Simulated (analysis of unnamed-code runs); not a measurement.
# Levels of V_O(1) in a monolayer of B₂S₂O₉

An O vacancy (V_O(1)) in a single layer of B₂S₂O₉, cut from the C2 crystal, in a cell of 78 atoms before the defect (PBE). Dots mark filled levels, two electrons each. The number in brackets tells inequivalent sites apart, in the order of the run's input.

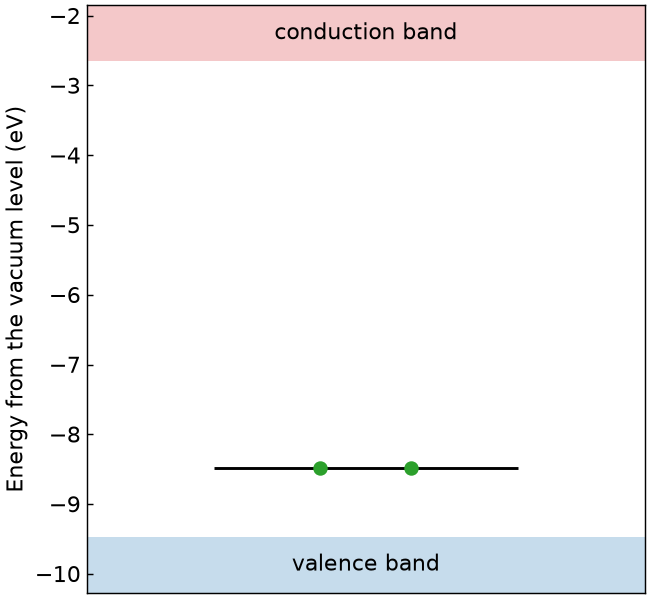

The host's gap runs from 9.47 to 2.65 eV below the vacuum, so it is 6.82 eV wide. PBE makes the gap too small as a rule. More than 0.15 eV from its edges the defect has one filled level, 0.99 eV above the valence edge, and no empty one. The neutral defect costs 5.15 eV if O is exchanged with the pure element, which is one end of the range of conditions. The layer was cut from the bulk crystal; whether it can stand alone isn't tested. These are one-particle levels of the neutral defect at the zone centre; they show where charge could go, not at which Fermi level the charge changes.

Values given without a source come from calculations.

Wall times in the study that this comes from, which may hold more runs than are used here (cutoff 420 eV), all on 4 threads of Intel Xeon 6975P-C (Granite Rapids), shared host:

| run | level | formula | atoms | k-mesh | wall time |
| --- | --- | --- | --- | --- | --- |
| cell relaxation | PBE | B2S2O9 | 13 | 9×9×1 | 1.7 min |
| SCF | PBE | B2S2O9 | 78 | 2×1×1 | 9.2 s |
| relaxation of atoms | PBE | B2S2O9 | 78 | 2×1×1 | 45 s |
| SCF and bands | PBE | B2S2O9 | 13 | 4×3×1 | 19 s |
| relaxation of atoms | PBE | B12S12O53 | 77 | 2×1×1 | 78 s |
| relaxation of atoms | PBE, spin-polarised | B12S12O53 | 77 | 2×1×1 | 3.6 min |
| SCF | PBE | B12S12O53 | 77 | 2×1×1 | 64 s |
| SCF | PBE, spin-polarised | B12S12O53 | 77 | 2×1×1 | 3.6 min |
